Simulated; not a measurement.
# Electron bands of MoS₂, by element

A single layer of MoS₂ with a hexagonal cell, 3.1 Å from its lowest to its highest nuclei; a = 3.141 Å in the plane. A PBEsol calculation with spin–orbit coupling by the program (a plane-wave cutoff of 420 eV and 12 × 12 × 1 k-points). The size of the dots shows how much of each state lies on each element, as shares of the weight projected on atoms.

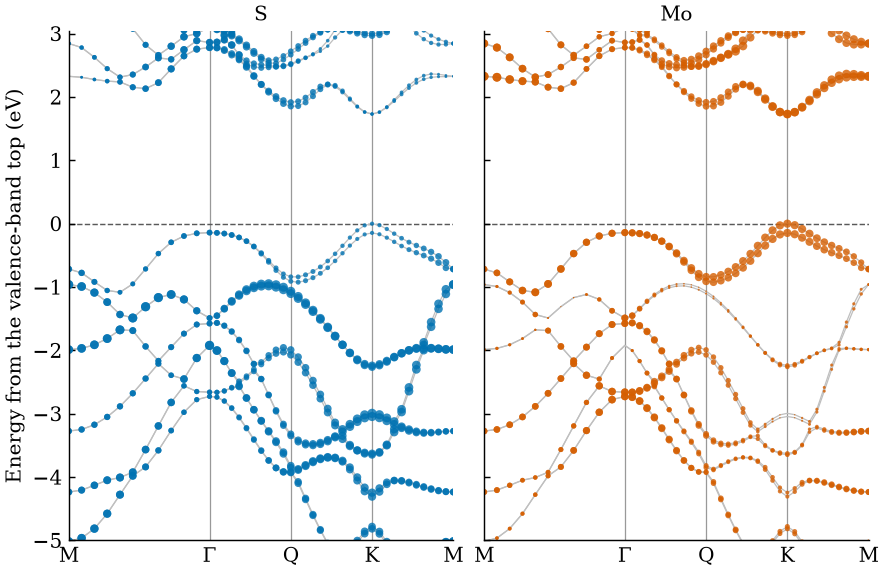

At the valence-band top, at K, 80 % of the weight lies on Mo and 20 % on S. At the conduction-band bottom, at K, 86 % of the weight lies on Mo and 14 % on S. Both band edges lie at K on this path. The gap is 1.73 eV and direct on this path, to within 0.01 eV. PBEsol as a rule gives too small a gap, so the measured one is probably larger.

The run (SCF, fields at the nuclei and bands, PBEsol, spin-orbit, MoS2, 3 atoms, k-mesh 12×12×1, cutoff 420 eV) took 20 s on 4 threads of Arm Neoverse V2, shared host.
